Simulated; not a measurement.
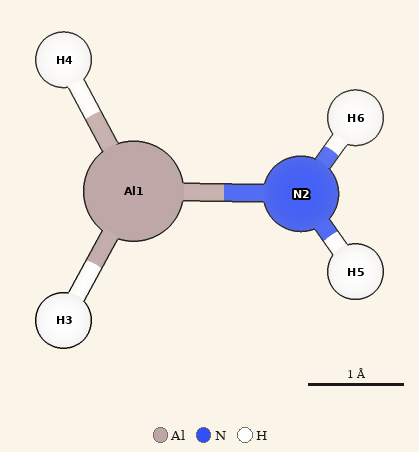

Fig. 1: The input geometry (ball-and-stick view, seen at a tilt; atoms are numbered from 1 in the order of the input). Sticks mark near contacts.

# Run report: AlNH₄, single-point calculation

AlNH₄, computed with RKS CAM-B3LYP-D4/def2-TZVPP.

The geometry comes from this level: PBE0-D4/def2-TZVP.

Input:
```yaml
crystal:
  periodic: [false, false, false]
  atoms:
    - {symbol: Al, position_ang: [0.105247, 0.681296, 1.438339]}
    - {symbol: N, position_ang: [-1.632124, 0.616726, 1.126896]}
    - {symbol: H, position_ang: [0.838610, 2.073044, 1.258527]}
    - {symbol: H, position_ang: [0.828445, -0.656488, 1.879281]}
    - {symbol: H, position_ang: [-2.195939, 1.401791, 0.843536]}
    - {symbol: H, position_ang: [-2.201474, -0.210273, 1.207044]}
basis:
  gaussian: {orbitals: def2-TZVPP}
hamiltonian: {xc: {name: CAM-B3LYP}, dispersion: d4}
```

Run on 4 threads of Arm Neoverse V2, 23 GiB of memory available, shared host.

Launched with:
```bash
dft run in.yaml --threads 4 --pin off --events-out ev --progress --plain --max-ram 9574MiB
```

The program's output:
```
Functional definition: CAM-B3LYP
  name "CAM-B3LYP"
  cite "Yanai, Tew & Handy, Chem. Phys. Lett. 393, 51 (2004) doi:10.1016/j.cplett.2004.06.011"
  cite "Iikura, Tsuneda, Yanai & Hirao, J. Chem. Phys. 115, 3540 (2001) doi:10.1063/1.1383587"
  cite "Becke, Phys. Rev. A 38, 3098 (1988) doi:10.1103/PhysRevA.38.3098"
  cite "Lee, Yang & Parr, Phys. Rev. B 37, 785 (1988) doi:10.1103/PhysRevB.37.785"
  cite "Vosko, Wilk & Nusair, Can. J. Phys. 58, 1200 (1980) doi:10.1139/p80-159"
  parameter alpha = 0.19
  parameter beta = 0.46
  parameter omega = 0.33/bohr
  parameter ac = 0.81
  # Exact exchange under (alpha + beta erf(omega r))/r, Becke's under what is left of 1/r.
  exchange = (1 - alpha - beta)*b88_x + beta*b88_x_sr(omega) + alpha*exact_x + beta*exact_x_lr(omega)
  correlation = (1 - ac)*vwn5_c + ac*lyp_c
679 factors; their error is unknown
195 factors; integrals over basis functions are off by at most 1.5e-5 eV
mean field evaluation 1: about -8146.7718 eV, gradient 5.9e1 eV
mean field evaluation 2: about -8140.1720 eV, gradient 7.7e1 eV
mean field evaluation 4: about -8153.1390 eV, gradient 5.8e-1 eV
mean field evaluation 8: about -8153.1489 eV, gradient 1.8e-1 eV
mean field -8153.14896511 eV, -299.6226980650 hartree, gradient 1.9e-5 eV, S^2 0.000000; 0 other end points of the search recorded, 0 dependent functions left out
reference -8153.14908045 eV, -299.6227023038 hartree; 12, 12 occupied and 117, 117 virtual orbitals, 679 factors
Total energy: -8153.20226509 eV, -299.6246568031 hartree
```

Summary:

- outcome: converged
- total energy: −8153.2023 eV
- mean-field energy: −8153.1491 eV
- dispersion energy: −0.0532 eV
- SCF solution under orbital rotations: stable
- wall time: 0.65 s (CPU time 2.1 s)
- peak memory: 0.5 GiB
